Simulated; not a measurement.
# Geometry relaxation, with input and output: CH₆GaNO

The run: geometry relaxation of CH₆GaNO. Method and program: RKS PBE0-D4/def2-SVP.

The input holds or restrains some coordinates. Figures and captions count atoms from 1; the log counts them from 0 in places.

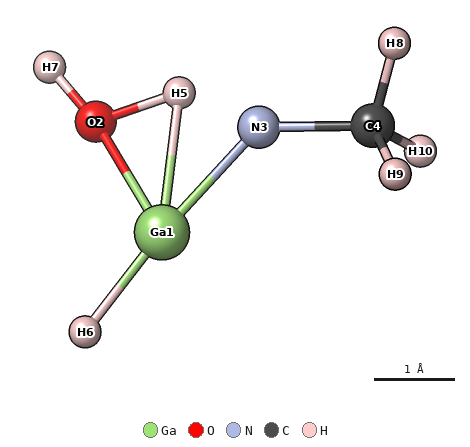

Figure 1. The input geometry (ball-and-stick view, seen at a tilt; atoms are numbered from 1 in the order of the input). Sticks mark near contacts. Bond lengths as drawn: C–H 1.09 to 1.10 Å, C–N 1.45 Å, Ga–H 1.58 to 1.94 Å, Ga–N 1.80 Å, Ga–O 2.00 Å and H–O 0.96 to 1.16 Å.

Input file
```yaml
crystal:
  periodic: [false, false, false]
  atoms:
    - {symbol: Ga, position_ang: [-0.919100, -1.149600, -0.055500]}
    - {symbol: O, position_ang: [0.639500, -1.613100, -1.214300]}
    - {symbol: N, position_ang: [-0.054900, 0.431200, -0.084600]}
    - {symbol: C, position_ang: [0.038100, 1.538300, 0.849600]}
    - {symbol: H, position_ang: [0.766100, -0.533000, -0.802600]}
    - {symbol: H, position_ang: [-1.866400, -2.410700, 0.045400]}
    - {symbol: H, position_ang: [1.183400, -1.832300, -1.972800]}
    - {symbol: H, position_ang: [0.492700, 2.375000, 0.312300]}
    - {symbol: H, position_ang: [-0.944500, 1.872500, 1.199300]}
    - {symbol: H, position_ang: [0.665200, 1.321600, 1.723300]}
basis:
  gaussian: {orbitals: def2-SVP}
hamiltonian: {xc: pbe0, dispersion: d4}
relax: {f_tol: 0.04, max_steps: 150, escape_saddle: false, constraints: [{distance: [1, 4]}, {distance: [0, 1]}, {distance: [2, 4]}]}
```

Machine: 4 threads of Arm Neoverse V1, 23 GiB of memory available, shared host.

Launched with:
```bash
dft run in.yaml --threads 4 --pin off --events-out ev --progress --plain --max-ram 9574MiB
```

Output
```
Functional definition: PBE0
  name "PBE0"
  cite "Adamo & Barone, J. Chem. Phys. 110, 6158 (1999) doi:10.1063/1.478522"
  cite "Perdew, Burke & Ernzerhof, Phys. Rev. Lett. 77, 3865 (1996) doi:10.1103/PhysRevLett.77.3865"
  parent pbe
  parameter a = 0.25
  parameter kappa = 0.804
  parameter beta = 0.06672455060314922
  exchange = (1 - a)*pbe_x(kappa = kappa, mu = beta*pi^2/3) + a*exact_x
  correlation = pbe_c(beta = beta)
1138 factors; integrals over basis functions are off by at most 2.6e-4 eV
mean field evaluation 1: about -57014.2991 eV, gradient 7.3e1 eV
mean field evaluation 2: about -56944.9875 eV, gradient 1.6e2 eV
mean field evaluation 4: about -57025.4605 eV, gradient 1.4e1 eV
mean field evaluation 8: about -57025.8488 eV, gradient 5.0e-1 eV
mean field evaluation 16: about -57025.8494 eV, gradient 1.4e-5 eV
mean field -57025.84940088 eV, -2095.6613119732 hartree, gradient 1.4e-5 eV, S^2 0.000000; 0 other end points of the search recorded, 0 dependent functions left out
the calculation of the forces begins
reference -57025.84942991 eV, -2095.6613130402 hartree; 29, 29 occupied and 75, 75 virtual orbitals, 1138 factors
relax step   1: F+E_penalty+E_count = -57025.99513241 eV  Δ(F+E_penalty+E_count) = +0.000e0 eV  max|allowed force component| = 1.147e0 eV/Å  Δτ_max = 0.0000 Å  (29 SCF iters, accepted)
  distance O 1 - H 4 held at 1.162816 Å   reaction = +5.0332e-1 eV/Å
  distance Ga 0 - O 1 held at 1.996718 Å   reaction = +8.6495e-2 eV/Å
  distance N 2 - H 4 held at 1.455763 Å   reaction = +6.9269e-1 eV/Å
these checks for a lower state are left out or cut short: starts, cluster_reference, orbital_swaps, neighbouring_geometries, increment
1138 factors; integrals over basis functions are off by at most 2.6e-4 eV
mean field -57025.99502267 eV, -2095.6666634754 hartree, gradient 8.6e-6 eV, S^2 0.000000; 0 other end points of the search recorded, 0 dependent functions left out
the calculation of the forces begins
reference -57025.99505153 eV, -2095.6666645360 hartree; 29, 29 occupied and 75, 75 virtual orbitals, 1138 factors
relax step   2: F+E_penalty+E_count = -57026.14194249 eV  Δ(F+E_penalty+E_count) = -1.468e-1 eV  max|allowed force component| = 6.317e-1 eV/Å  Δτ_max = 0.1061 Å  (31 SCF iters, accepted)
  distance O 1 - H 4 held at 1.162816 Å   reaction = +3.3610e-1 eV/Å
  distance Ga 0 - O 1 held at 1.996718 Å   reaction = -1.0561e-1 eV/Å
  distance N 2 - H 4 held at 1.455763 Å   reaction = +4.7012e-1 eV/Å
these checks for a lower state are left out or cut short: starts, cluster_reference, orbital_swaps, neighbouring_geometries, increment
1138 factors; integrals over basis functions are off by at most 2.5e-4 eV
mean field -57026.06607571 eV, -2095.6692746265 hartree, gradient 9.9e-6 eV, S^2 0.000000; 0 other end points of the search recorded, 0 dependent functions left out
the calculation of the forces begins
reference -57026.06610444 eV, -2095.6692756822 hartree; 29, 29 occupied and 75, 75 virtual orbitals, 1138 factors
relax step   3: F+E_penalty+E_count = -57026.21335667 eV  Δ(F+E_penalty+E_count) = -7.141e-2 eV  max|allowed force component| = 7.309e-1 eV/Å  Δτ_max = 0.1079 Å  (32 SCF iters, accepted)
  distance O 1 - H 4 held at 1.162816 Å   reaction = -2.0921e-4 eV/Å
  distance Ga 0 - O 1 held at 1.996718 Å   reaction = -3.3261e-1 eV/Å
  distance N 2 - H 4 held at 1.455763 Å   reaction = +3.2279e-1 eV/Å
these checks for a lower state are left out or cut short: starts, cluster_reference, orbital_swaps, neighbouring_geometries, increment
1138 factors; integrals over basis functions are off by at most 2.4e-4 eV
mean field evaluation 32: about -57025.2253 eV, gradient 2.2e1 eV
mean field -57026.07412744 eV, -2095.6695705220 hartree, gradient 1.2e-5 eV, S^2 0.000000; 0 other end points of the search recorded, 0 dependent functions left out
the calculation of the forces begins
reference -57026.07415657 eV, -2095.6695715924 hartree; 29, 29 occupied and 75, 75 virtual orbitals, 1138 factors
relax step   4: F+E_penalty+E_count = -57026.22012741 eV  Δ(F+E_penalty+E_count) = -6.771e-3 eV  max|allowed force component| = 1.304e0 eV/Å  Δτ_max = 0.2000 Å  (36 SCF iters, accepted)
  distance O 1 - H 4 held at 1.162816 Å   reaction = -1.0461e-1 eV/Å
  distance Ga 0 - O 1 held at 1.996718 Å   reaction = +4.4345e-1 eV/Å
  distance N 2 - H 4 held at 1.455763 Å   reaction = +9.8166e-1 eV/Å
these checks for a lower state are left out or cut short: starts, cluster_reference, orbital_swaps, neighbouring_geometries, increment
1138 factors; integrals over basis functions are off by at most 2.5e-4 eV
mean field -57026.16957228 eV, -2095.6730780552 hartree, gradient 9.3e-6 eV, S^2 0.000000; 0 other end points of the search recorded, 0 dependent functions left out
the calculation of the forces begins
reference -57026.16960099 eV, -2095.6730791105 hartree; 29, 29 occupied and 75, 75 virtual orbitals, 1138 factors
relax step   5: F+E_penalty+E_count = -57026.31664287 eV  Δ(F+E_penalty+E_count) = -9.652e-2 eV  max|allowed force component| = 2.253e-1 eV/Å  Δτ_max = 0.1457 Å  (31 SCF iters, accepted)
  distance O 1 - H 4 held at 1.162816 Å   reaction = +1.2566e-2 eV/Å
  distance Ga 0 - O 1 held at 1.996718 Å   reaction = +6.3442e-2 eV/Å
  distance N 2 - H 4 held at 1.455763 Å   reaction = +6.1472e-1 eV/Å
these checks for a lower state are left out or cut short: starts, cluster_reference, orbital_swaps, neighbouring_geometries, increment
1138 factors; integrals over basis functions are off by at most 2.5e-4 eV
mean field -57026.17992785 eV, -2095.6734586153 hartree, gradient 2.4e-5 eV, S^2 0.000000; 0 other end points of the search recorded, 0 dependent functions left out
the calculation of the forces begins
reference -57026.17995655 eV, -2095.6734596701 hartree; 29, 29 occupied and 75, 75 virtual orbitals, 1138 factors
relax step   6: F+E_penalty+E_count = -57026.32731341 eV  Δ(F+E_penalty+E_count) = -1.067e-2 eV  max|allowed force component| = 1.578e-1 eV/Å  Δτ_max = 0.1475 Å  (31 SCF iters, accepted)
  distance O 1 - H 4 held at 1.162816 Å   reaction = +2.3335e-2 eV/Å
  distance Ga 0 - O 1 held at 1.996718 Å   reaction = -8.4186e-2 eV/Å
  distance N 2 - H 4 held at 1.455763 Å   reaction = +7.1401e-1 eV/Å
these checks for a lower state are left out or cut short: starts, cluster_reference, orbital_swaps, neighbouring_geometries, increment
1138 factors; integrals over basis functions are off by at most 2.5e-4 eV
mean field -57026.18358718 eV, -2095.6735930934 hartree, gradient 1.9e-5 eV, S^2 0.000000; 0 other end points of the search recorded, 0 dependent functions left out
the calculation of the forces begins
reference -57026.18361590 eV, -2095.6735941487 hartree; 29, 29 occupied and 75, 75 virtual orbitals, 1138 factors
relax step   7: F+E_penalty+E_count = -57026.33062339 eV  Δ(F+E_penalty+E_count) = -3.310e-3 eV  max|allowed force component| = 1.907e-1 eV/Å  Δτ_max = 0.0818 Å  (30 SCF iters, accepted)
  distance O 1 - H 4 held at 1.162816 Å   reaction = +6.6082e-2 eV/Å
  distance Ga 0 - O 1 held at 1.996718 Å   reaction = -1.0144e-1 eV/Å
  distance N 2 - H 4 held at 1.455763 Å   reaction = +6.6200e-1 eV/Å
these checks for a lower state are left out or cut short: starts, cluster_reference, orbital_swaps, neighbouring_geometries, increment
1138 factors; integrals over basis functions are off by at most 2.5e-4 eV
mean field evaluation 64: about -57026.1880 eV, gradient 2.5e-5 eV
mean field -57026.18796078 eV, -2095.6737538202 hartree, gradient 1.1e-5 eV, S^2 0.000000; 0 other end points of the search recorded, 0 dependent functions left out
the calculation of the forces begins
reference -57026.18798951 eV, -2095.6737548760 hartree; 29, 29 occupied and 75, 75 virtual orbitals, 1138 factors
relax step   8: F+E_penalty+E_count = -57026.33505934 eV  Δ(F+E_penalty+E_count) = -4.436e-3 eV  max|allowed force component| = 3.407e-2 eV/Å  Δτ_max = 0.0307 Å  (31 SCF iters, accepted)
  distance O 1 - H 4 held at 1.162816 Å   reaction = +4.0366e-2 eV/Å
  distance Ga 0 - O 1 held at 1.996718 Å   reaction = -9.9373e-2 eV/Å
  distance N 2 - H 4 held at 1.455763 Å   reaction = +6.5950e-1 eV/Å
```

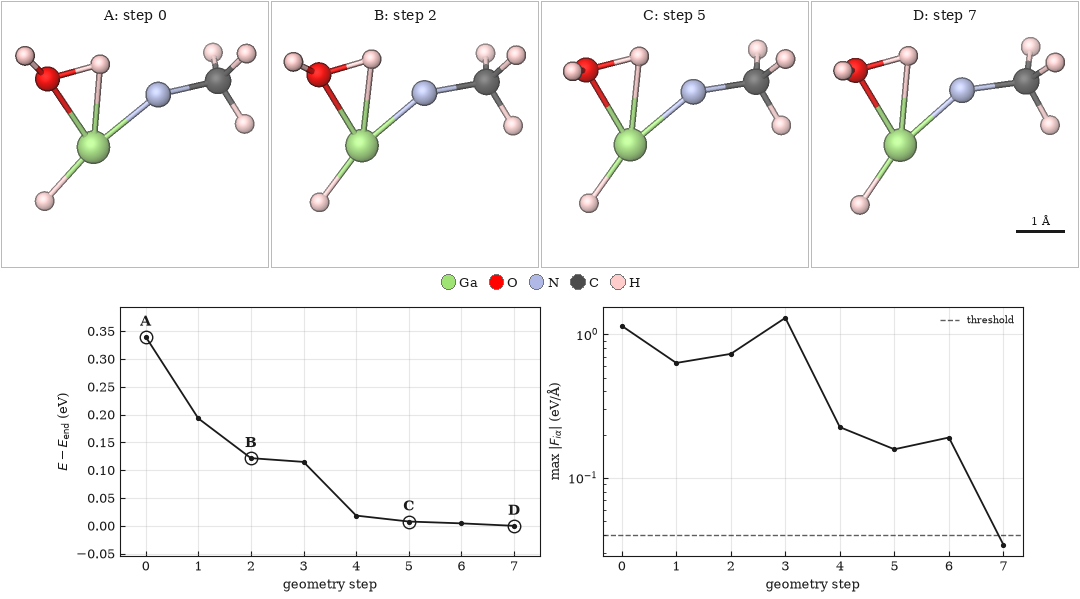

Figure 2. Frames of the restrained relaxation (ball-and-stick view, seen at a tilt) above the curves, on which the letters mark them (the first geometry is step 0 here and step 1 in the log).

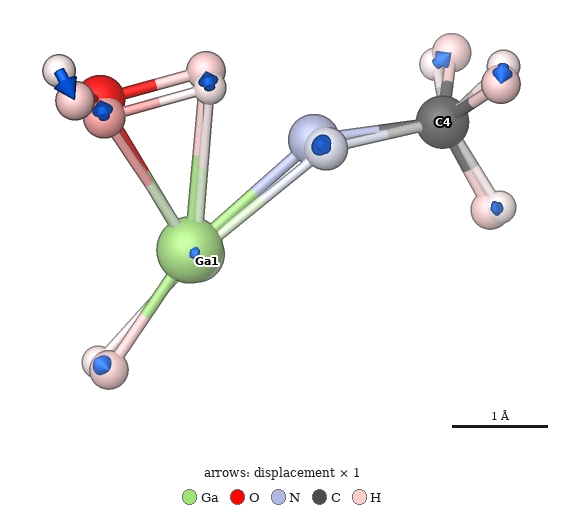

Figure 3. Start (faint) and end (solid) with the displacements as blue arrows, at true length (ball-and-stick view, seen at a tilt). The two geometries are laid on each other by the best rigid fit. Over 7 geometry steps the energy falls by 0.340 eV. Largest force component left free by the constraints: 1.1 eV/Å at the start, 0.034 eV/Å at the end. H7 moves most after the best rigid fit: 0.37 Å. Largest moves by element: H 0.37 Å, N 0.28 Å, O 0.25 Å, Ga 0.09 Å, C 0.04 Å. Among the contacts that change: Ga1–H5 1.944 → 2.000 Å, Ga1–N3 1.802 → 1.748 Å, Ga1–H6 1.580 → 1.538 Å, N3–C4 1.452 → 1.425 Å. Among the angles that change: Ga1–O2–H7 162.8° → 119.9°, Ga1–N3–C4 133.6° → 141.2°, O2–Ga1–H6 108.6° → 115.9°. (Atoms are counted from 1 in the order of the input.)

```
1138 factors; integrals over basis functions are off by at most 2.5e-4 eV
mean field -57026.18796078 eV, -2095.6737538202 hartree, gradient 1.1e-5 eV, S^2 0.000000; 1 other end points of the search recorded, 0 dependent functions left out
the calculation of the forces begins
reference -57026.18798951 eV, -2095.6737548760 hartree; 29, 29 occupied and 75, 75 virtual orbitals, 1138 factors
Total energy: -57026.33508807 eV, -2095.6791606482 hartree
Atom 0 at    -0.863324    -1.196882    -0.114594 Å, force    -0.064618     0.026644     0.047905 eV/Å
Atom 1 at     0.832279    -1.663077    -1.060361 Å, force     0.089067     0.018685    -0.067643 eV/Å
Atom 2 at     0.062034     0.268963     0.112162 Å, force     0.402063    -0.369414    -0.353340 eV/Å
Atom 3 at     0.029721     1.505018     0.820320 Å, force    -0.007747     0.005650    -0.002784 eV/Å
Atom 4 at     0.953408    -0.573881    -0.671618 Å, force    -0.414032     0.326136     0.371074 eV/Å
Atom 5 at    -1.963002    -2.271388    -0.136348 Å, force    -0.002085    -0.002450    -0.004056 eV/Å
Atom 6 at     0.849901    -1.702728    -2.024256 Å, force    -0.006848     0.000414     0.016724 eV/Å
Atom 7 at     0.304895     2.351955     0.161424 Å, force    -0.002322    -0.000199     0.001453 eV/Å
Atom 8 at    -0.957231     1.755567     1.251452 Å, force     0.001405    -0.001625    -0.002385 eV/Å
Atom 9 at     0.751418     1.526352     1.661918 Å, force     0.005117    -0.003839    -0.006949 eV/Å
Dipole moment:    -0.198904    -0.167673    -0.277322 e Å
```

Trajectory as extended XYZ (Å, eV, eV/Å), 8 frames, from step=1 to step=8
```
10
Properties=species:S:1:pos:R:3:forces:R:3 step=1 energy=-57025.99513
Ga   -0.9191   -1.1496   -0.0555   -0.0992   0.2049  -0.1253
O     0.6395   -1.6131   -1.2143    0.2365   0.7230   0.7086
N    -0.0549    0.4312   -0.0846   -0.2154  -1.6053   0.2079
C     0.0381    1.5383    0.8496   -0.0806  -0.8091  -0.9424
H     0.7661   -0.5330   -0.8026    0.1230   0.4963  -0.1620
H    -1.8664   -2.4107    0.0454    0.2148   0.5124  -0.0054
H     1.1834   -1.8323   -1.9728   -0.2904  -0.1288  -0.1649
H     0.4927    2.3750    0.3123    0.1660   0.4349  -0.0040
H    -0.9445    1.8725    1.1993   -0.2070   0.1610   0.1964
H     0.6652    1.3216    1.7233    0.1522   0.0107   0.2910
10
Properties=species:S:1:pos:R:3:forces:R:3 step=2 energy=-57026.14194
Ga   -0.9171   -1.1592   -0.0491    0.3242   0.2058  -0.2895
O     0.6761   -1.5825   -1.1758    0.6584   0.4019  -0.1141
N    -0.0415    0.3846   -0.0649    0.0453  -0.4555   0.2702
C     0.0313    1.5132    0.8390   -0.0638  -0.4743  -0.6317
H     0.8199   -0.4702   -0.8691   -0.5298   0.0379   0.4459
H    -1.8960   -2.3550    0.0516    0.0271   0.1654   0.0099
H     1.1481   -1.8692   -1.9685   -0.4996  -0.1087   0.1263
H     0.4699    2.3733    0.3075    0.0426   0.1411   0.0132
H    -0.9556    1.8387    1.2054   -0.0681   0.0745   0.0792
H     0.6650    1.3262    1.7241    0.0638   0.0118   0.0905
10
Properties=species:S:1:pos:R:3:forces:R:3 step=3 energy=-57026.21336
Ga   -0.8798   -1.1780   -0.0437    0.1597  -0.0421  -0.3234
O     0.7229   -1.5823   -1.1639    0.7384  -0.0835  -0.6664
N    -0.0080    0.3377   -0.0108    0.3381   0.2149   0.1305
C     0.0206    1.5054    0.8337    0.0938  -0.2250  -0.1999
H     0.8657   -0.4727   -0.8470   -0.5846   0.0670   0.4339
H    -1.9084   -2.3086    0.0432   -0.0794  -0.0673   0.0183
H     1.0631   -1.8743   -2.0348   -0.6128   0.2222   0.7309
H     0.4596    2.3683    0.2942   -0.0370  -0.0735  -0.0009
H    -0.9768    1.8364    1.1830    0.0283  -0.0367  -0.0344
H     0.6411    1.3680    1.7462   -0.0446   0.0241  -0.0889
10
Properties=species:S:1:pos:R:3:forces:R:3 step=4 energy=-57026.22013
Ga   -0.8985   -1.2786   -0.1466    0.4270   0.8424   0.3204
O     0.8390   -1.5720   -1.0857   -0.2662  -0.3756   1.2425
N    -0.0795    0.2538    0.1395    1.0823   0.0547  -0.4221
C     0.0493    1.5230    0.8306   -0.6030  -0.8949  -0.3392
H     0.8699   -0.4814   -0.6836   -0.7006   0.6561   0.5775
H    -1.9566   -2.3785   -0.1144   -0.0571  -0.1556  -0.0902
H     0.9211   -1.7358   -2.0092    0.1195  -0.0696  -1.3037
H     0.4062    2.3187    0.1477   -0.0004  -0.1012  -0.0016
H    -0.9132    1.8693    1.2439   -0.0166   0.1183   0.0807
H     0.7623    1.4815    1.6778    0.0150  -0.0746  -0.0642
10
Properties=species:S:1:pos:R:3:forces:R:3 step=5 energy=-57026.31664
Ga   -0.8794   -1.1934   -0.0997    0.1050   0.0141  -0.0365
O     0.8041   -1.6380   -1.0769    0.0924  -0.1008   0.2608
N     0.0618    0.2497    0.1749    0.4048  -0.2108  -0.4475
C     0.0362    1.5146    0.8324   -0.0204  -0.1087   0.0518
H     0.9334   -0.5579   -0.6660   -0.4155   0.3326   0.2945
H    -1.9129   -2.3134   -0.1982   -0.1886  -0.0663   0.0619
H     0.8301   -1.7458   -2.0314    0.0168   0.1269  -0.1607
H     0.3213    2.3306    0.1418    0.0047   0.0275  -0.0299
H    -0.9502    1.7906    1.2486    0.0031  -0.0090   0.0055
H     0.7557    1.5630    1.6747   -0.0023  -0.0056   0.0003
10
Properties=species:S:1:pos:R:3:forces:R:3 step=6 energy=-57026.32731
Ga   -0.8549   -1.1973   -0.1021   -0.0780  -0.0143   0.0360
O     0.8380   -1.6487   -1.0596    0.0584  -0.0194  -0.0575
N     0.0220    0.3071    0.0450    0.5013  -0.5102  -0.2695
C     0.0249    1.5026    0.8149    0.0053   0.1578  -0.0346
H     0.9381   -0.5494   -0.6941   -0.4468   0.3835   0.3019
H    -1.9236   -2.2990   -0.0839   -0.0430  -0.0291  -0.0143
H     0.8373   -1.7132   -2.0222    0.0218   0.0079  -0.0016
H     0.3769    2.3589    0.2073   -0.0028   0.0198   0.0133
H    -0.9670    1.7927    1.2085   -0.0022  -0.0083   0.0188
H     0.7084    1.4463    1.6864   -0.0139   0.0123   0.0075
10
Properties=species:S:1:pos:R:3:forces:R:3 step=7 energy=-57026.33062
Ga   -0.8591   -1.2019   -0.1000   -0.1122   0.0274  -0.0229
O     0.8252   -1.6634   -1.0680    0.1351   0.0332   0.0258
N     0.0595    0.2708    0.1079    0.4180  -0.2760  -0.4495
C     0.0304    1.5109    0.8115   -0.0500  -0.1157   0.1907
H     0.9477   -0.5757   -0.6755   -0.4013   0.3404   0.3346
H    -1.9593   -2.2779   -0.1259    0.0179   0.0096   0.0172
H     0.8562   -1.7024   -2.0307   -0.0475  -0.0020  -0.0139
H     0.3214    2.3724    0.1773   -0.0070  -0.1177  -0.0768
H    -0.9591    1.7596    1.2389    0.0058   0.0282  -0.0285
H     0.7370    1.5075    1.6646    0.0411   0.0726   0.0233
10
Properties=species:S:1:pos:R:3:forces:R:3 step=8 energy=-57026.33506
Ga   -0.8633   -1.1969   -0.1146   -0.0646   0.0266   0.0479
O     0.8323   -1.6631   -1.0604    0.0891   0.0187  -0.0676
N     0.0620    0.2690    0.1122    0.4021  -0.3694  -0.3533
C     0.0297    1.5050    0.8203   -0.0077   0.0056  -0.0028
H     0.9534   -0.5739   -0.6716   -0.4140   0.3261   0.3711
H    -1.9630   -2.2714   -0.1363   -0.0021  -0.0024  -0.0041
H     0.8499   -1.7027   -2.0243   -0.0068   0.0004   0.0167
H     0.3049    2.3520    0.1614   -0.0023  -0.0002   0.0015
H    -0.9572    1.7556    1.2515    0.0014  -0.0016  -0.0024
H     0.7514    1.5264    1.6619    0.0051  -0.0038  -0.0069
```

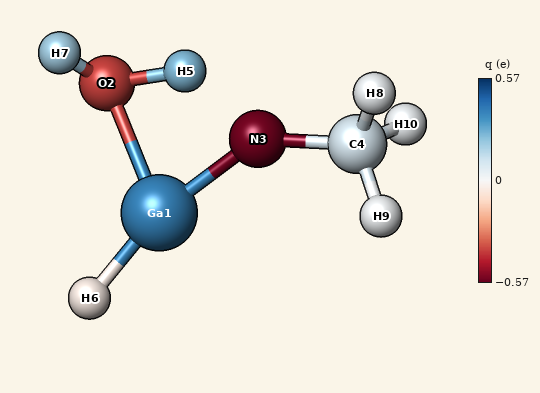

Figure 4. Mulliken charges, as the colour of each atom (ball-and-stick view, seen at an oblique angle; atoms are numbered from 1 in the order of the input). By element: Ga +0.38, O −0.38, N −0.55, C +0.09 and H −0.04 to +0.25 e.

Summary

```tsv
quantity	value
outcome	converged under the restraints of the input
total energy	−57026.3351 eV
mean-field energy	−57026.1880 eV
dispersion energy	−0.1471 eV
SCF solution under orbital rotations	stable
largest force (length of the vector) at the end, held atoms and coordinates included	0.650 eV/Å
dipole moment	1.83 D
wall time	18 s (CPU time 62 s)
peak memory	0.24 GiB
```
